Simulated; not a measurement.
**Run report: W, single-point calculation**

System: W (4 atoms in the cell).
Method: DFT r2SCAN, scalar-relativistic, plane waves, PAW, no spin polarisation.

The structure derives from an entry of the Crystallography Open Database. It belongs to a series of runs on one base structure; here: the relaxed cell repeated 4 times.

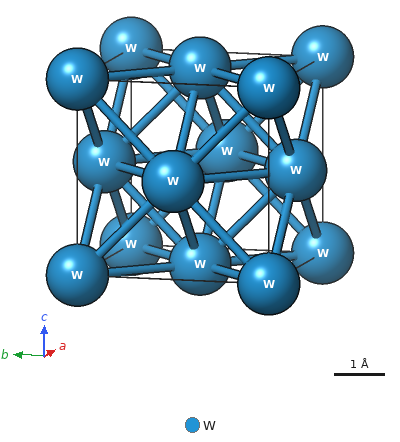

Figure 1. The structure (ball-and-stick view of the cell of the calculation, seen at an oblique angle). An atom can appear more than once, as a periodic image.

## Input
```yaml
crystal:
  lattice:
    - [4.0171526489, 0.0, 0.0]
    - [0.0, -4.0171526489, 0.0]
    - [0.0, 0.0, -4.0171526489]
  atoms:
    - { symbol: W, position: [0.0, 0.5, 0.5] }
    - { symbol: W, position: [0.5, 0.0, 0.5] }
    - { symbol: W, position: [0.5, 0.5, 0.0] }
    - { symbol: W, position: [0.0, 0.0, 0.0] }
basis:
  ecutwfc: 500
kpoints:
  mp_grid: { grid: [8, 8, 8] }
hamiltonian:
  xc: r2scan
scf:
  occupations: { method: gaussian, width: 0.15 }
output:
  forces: true
  stress: true
  eigenvalues: true
```

Machine: 1 thread of Intel Xeon @ 2.50GHz (Skylake/Cascade Lake), 189 GiB of memory available, shared host.

Run as:
```bash
dft run input.yaml --threads 1 --pin off --max-ram 2560MiB --backend cpu --events-out ev --progress --plain --runs-dir out
```

## Log
```
Engine: dft, x86_64-unknown-linux-gnu
Pseudopotentials: kind: paw
Pseudopotential: W, paw, valence charge 14, recommended cutoff 500 eV (meta_gga), W.paw
Functional definition: r2SCAN
  parameter k0 = 0.174
  parameter k1 = 0.065
  parameter a1 = 4.9479
  exchange = r2scan_x(k0 = k0, k1 = k1, a1 = a1)
  correlation = r2scan_c
Crystal: 4 atoms, lattice volume = 64.827 Å³
Basis set: ecut = 500 eV, 1647 PW (Γ), exchange–correlation on 120×120×120 points (64 copies of the dense FFT grid, shifted against one another)
Bands: 34, of which v1, the nominal top of the filled ones, is band 28 counted from 1 (27 counted from 0)
Symmetry: 192 space group operations
Space group: Fm-3m (ITA 225), of the structure as read, at distance tolerance 4.0e-5 Å
k-points: 35 of 512
Non-local potential: W, projectors of the file, l = 0: 3, l = 1: 2, l = 2: 2, l = 3: 1
PAW form: soft (Blöchl's): semilocal exchange-correlation on the pseudo side does not see the compensation charge
PAW frozen core: W, regenerated for the run's functional (the file was generated under x = pbe(κ = 0.804, μ = 0.2195149727645171), c = pbe(β = 0.06672455060314922))
PAW one-centre angular grid: W, 590 points (default); XC on 160 Gauss nodes
Initial density: superposition of atomic densities (neutral atoms: chi_scale 0, normalization atom), corrected by the library's trained network
Initial wavefunctions: pseudopotential atomic-orbital guess
Functional: x = r2scan, c = r2scan; τ floored in thin density (d = 2e-4 eV/Å³)
SCF iter   1: F=—  HF=-41586.926342 eV  |F-HF|=—  |Δ(HF+E_count)|=         —  Δρ=6.74e-3  dr2=1.75e-2  dr2_τ=1.76e-1  ethr=1.77e-3  ⟨swp⟩=4.7  Hψ=4670  notcnv=0
preconditioner: auto → Kerker (q_TF=auto, 2.663 Å⁻¹)  [metal: Δε(μ)=0.028 eV  Ē_g=4.872 eV  σ=0.150 eV  W_gap=0.10  n_scr=18 (ndim 8)  ℏωp=22.6 eV  f_vac=0.000  D(μ)=5.40/eV (n_scr^D=80)]
SCF iter   2: F=—  HF=-41586.974418 eV  |F-HF|=—  |Δ(HF+E_count)|=   4.81e-2  Δρ=3.94e-3  dr2=4.93e-3  dr2_τ=5.03e-4  ethr=3.12e-5  ⟨swp⟩=2.0  Hψ=1866  notcnv=0
SCF iter   3: F=—  HF=-41586.974983 eV  |F-HF|=—  |Δ(HF+E_count)|=   5.65e-4  Δρ=4.16e-4  dr2=3.72e-5  dr2_τ=2.41e-5  ethr=8.80e-6  ⟨swp⟩=3.0  Hψ=2185  notcnv=0
SCF iter   4: F=—  HF=-41586.975000 eV  |F-HF|=—  |Δ(HF+E_count)|=   1.69e-5  Δρ=1.09e-4  dr2=3.07e-6  dr2_τ=7.43e-7  ethr=6.63e-8  ⟨swp⟩=2.1  Hψ=1592  notcnv=0
SCF iter   5: F=—  HF=-41586.975004 eV  |F-HF|=—  |Δ(HF+E_count)|=   3.88e-6  Δρ=2.30e-5  dr2=1.89e-7  dr2_τ=1.39e-8  ethr=5.48e-9  ⟨swp⟩=2.1  Hψ=1643  notcnv=0
SCF iter   6: F=-41586.975004 eV  HF=-41586.975004 eV  |F-HF|=1.80e-9  |Δ(HF+E_count)|=   1.36e-7  Δρ=3.70e-6  dr2=6.74e-9  dr2_τ=3.68e-10  ethr=1.79e-10  ⟨swp⟩=7.1  Hψ=4427  notcnv=0
SCF 1 converged in 6 iterations: F = -41586.975004 eV  dr2 = 6.74e-9
  greatest PAW one-centre occupation: 0.999 electrons in one spin orbital (limit 2), on the W atom at site 3 (counted from 0), in its partial waves of l = 0
SCF converged after 6 iterations
Free energy (F): -41586.975004 eV
Harris-Foulkes:  -41586.975004 eV  (|F-HF|=1.80e-9)
Internal energy: -41586.911636 eV  (E = F + TS)
E sigma→0 (E₀):  -41586.943320 eV
Entropy (-TS):   -0.063368 eV (-15.842 meV/atom)
Fermi energy:    21.463442 eV
--- Per-component energies (eV) ---
  E_band       = -408.330039
  E_kinetic    = 1801.244813
  E_local      = -2465.362445  (includes V_loc(G=0)·N_el)
  E_nonlocal   = 6.045670
  E_hartree    = 883.299074
  E_xc         = -994.710546
  E_vxc        = -1037.969237  (∫ρ·V_xc dr)
  E_paw        = -34372.704086  (= ΣΔE_a)
  E_vpaw       = -532.737485  (= ΣTr[D̂ρ^β])
  E_aug_tail   = -0.000191  (compensation charges beyond the density's cutoff)
  E_vtau       = 53.847852  (kinetic-family band-sum trace: ∫τ·v_τ [+ j·A + Jᵃ·Aᵃ] dr)
  E_ewald      = -6442.372130
  E_core_change = -2.351795  (= ΣΔE_core)
  E_smearing   = -0.063368  (= −TS)
  E_closure    = -0.000000  (closes the sum)
  Σ components = -41586.975004   (vs F -41586.975004, Δ=0.00e0)
--- Forces (eV/Å), atoms counted from 1 ---
  atom   1  W      0.00000000     0.00000000     0.00000000
  atom   2  W      0.00000000     0.00000000     0.00000000
  atom   3  W      0.00000000     0.00000000     0.00000000
  atom   4  W      0.00000000     0.00000000     0.00000000
  max |Σ_I F_I| component: 1.31e-28 eV/Å
--- Stress (GPa, compression-positive) ---
       -0.333602       0.000000       0.000000
       -0.000000      -0.333602       0.000000
        0.000000       0.000000      -0.333602
  P = ⅓ Tr σ = -0.3336 GPa (-3.336 kbar)
--- Band table (eV; the first three rows and the last of 35) ---
  k-point 0: bands = ["-54.0452", "-53.8790", "-53.8790", "-53.8790", "-18.2067", "-18.2067", "-18.2067", "-17.4688", "-17.4688", "-17.4688", "-17.4688", "-17.4688", "-17.4688", "-17.0120", "-17.0120", "-17.0120", "11.9138", "15.6453", "15.6453", "15.6453", "16.5903", "16.5903", "16.5903", "20.8432", "20.8432", "20.8432", "24.2840", "24.2840", "24.5703", "24.5703", "24.5703", "26.8537", "26.8537", "26.8537"]
  k-point 1: bands = ["-54.0389", "-53.8854", "-53.8790", "-53.8790", "-18.1799", "-18.1799", "-18.1661", "-17.4984", "-17.4984", "-17.4719", "-17.4719", "-17.4520", "-17.4520", "-17.0632", "-17.0299", "-17.0299", "12.1574", "15.7382", "15.8454", "15.8454", "16.7055", "16.7655", "16.7655", "20.5957", "20.9885", "20.9885", "23.6654", "23.6654", "23.8758", "23.9839", "24.3655", "26.3041", "26.3041", "26.7337"]
  k-point 2: bands = ["-54.0210", "-53.9035", "-53.8789", "-53.8789", "-18.1032", "-18.1032", "-18.0488", "-17.5818", "-17.5818", "-17.4792", "-17.4792", "-17.4036", "-17.4036", "-17.2060", "-17.0806", "-17.0806", "12.8562", "15.9128", "16.3978", "16.3978", "17.0459", "17.2832", "17.2832", "19.9574", "21.4212", "21.4212", "22.1214", "22.1214", "22.4675", "23.1882", "24.6030", "24.9706", "24.9706", "25.6344"]
  k-point 34: bands = ["-53.9200", "-53.9200", "-53.9200", "-53.9200", "-18.2874", "-18.2874", "-18.2874", "-18.2874", "-17.1810", "-17.1810", "-17.1810", "-17.1810", "-17.1810", "-17.1810", "-17.1810", "-17.1810", "15.4938", "15.4938", "15.4938", "15.4938", "20.6762", "20.6762", "20.6762", "20.6762", "20.6762", "20.6762", "20.6762", "20.6762", "21.9635", "21.9635", "21.9635", "21.9635", "26.8043", "26.8043"]
```

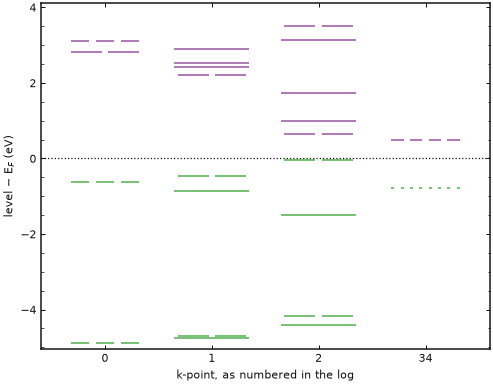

Figure 2. Kohn–Sham levels near the Fermi level (dotted) at the few k-points that the log prints; levels within 0.02 eV of each other stand side by side. The system is metallic on the full mesh.

## Summary

| quantity | value |
| --- | --- |
| outcome | converged |
| space group (tolerance 0.01 Å) | Fm-3m (225) |
| electrons treated | 56 |
| free energy | −41586.9750 eV |
| Fermi energy | 21.463 eV |
| gap on the k-point mesh | none (metallic) |
| pressure | −0.33 GPa |
| largest force (length of the vector) | under 0.001 eV/Å |
| wall time | 14 s |
| peak memory | 0.5 GiB |

## Notes

Spin–orbit coupling is left out, which matters for W.
